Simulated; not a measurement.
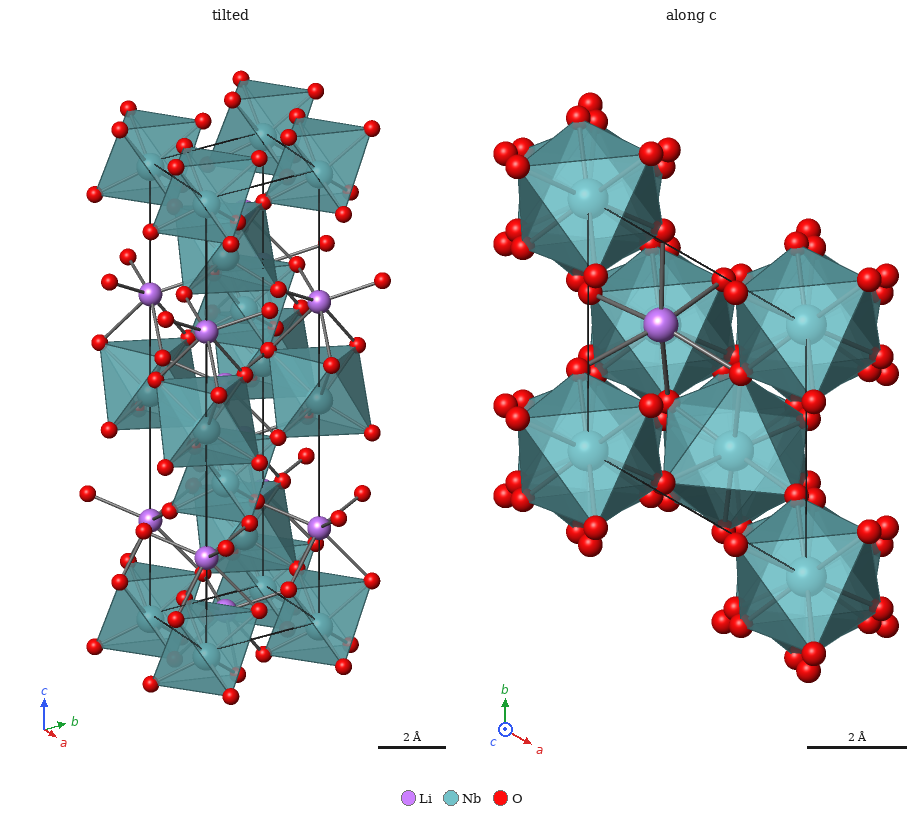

View slightly off an axis and along the c axis, drawn as a polyhedral model. The wireframe shows the conventional unit cell. Some atoms of the next cells are drawn as well.

LiNbO3, space group R3c (No. 161), a = 5.14 Å, b = 5.14 Å, c = 13.88 Å, α = 90.00°, β = 90.00°, γ = 120.00°.

Computed with DFT, r2SCAN, plane waves, PAW. Settings: a basis cut at 500 eV, k-points about 0.23 Å⁻¹ apart, no spin polarisation.

Is it conducting or gapped at this level?

Answer. An insulator at this level, with a gap of 4.02 eV, indirect; the smallest direct gap is 4.07 eV.

How strongly do the electrons screen (ε∞)?

Answer. ε∞ averages 4.9.

The structure was taken from a structure listed in the Materials Project. Earlier steps of the study may have refined or changed the cell and positions. It went into a calculation with the program.

Time and hardware: the run behind this (20 atoms in its input) needed 2.7 min (wall time) on one NVIDIA H100 GPU, with 2 threads of AMD EPYC 7R13 (Zen 3). The host was shared, so the time is rough. The program was a development build.
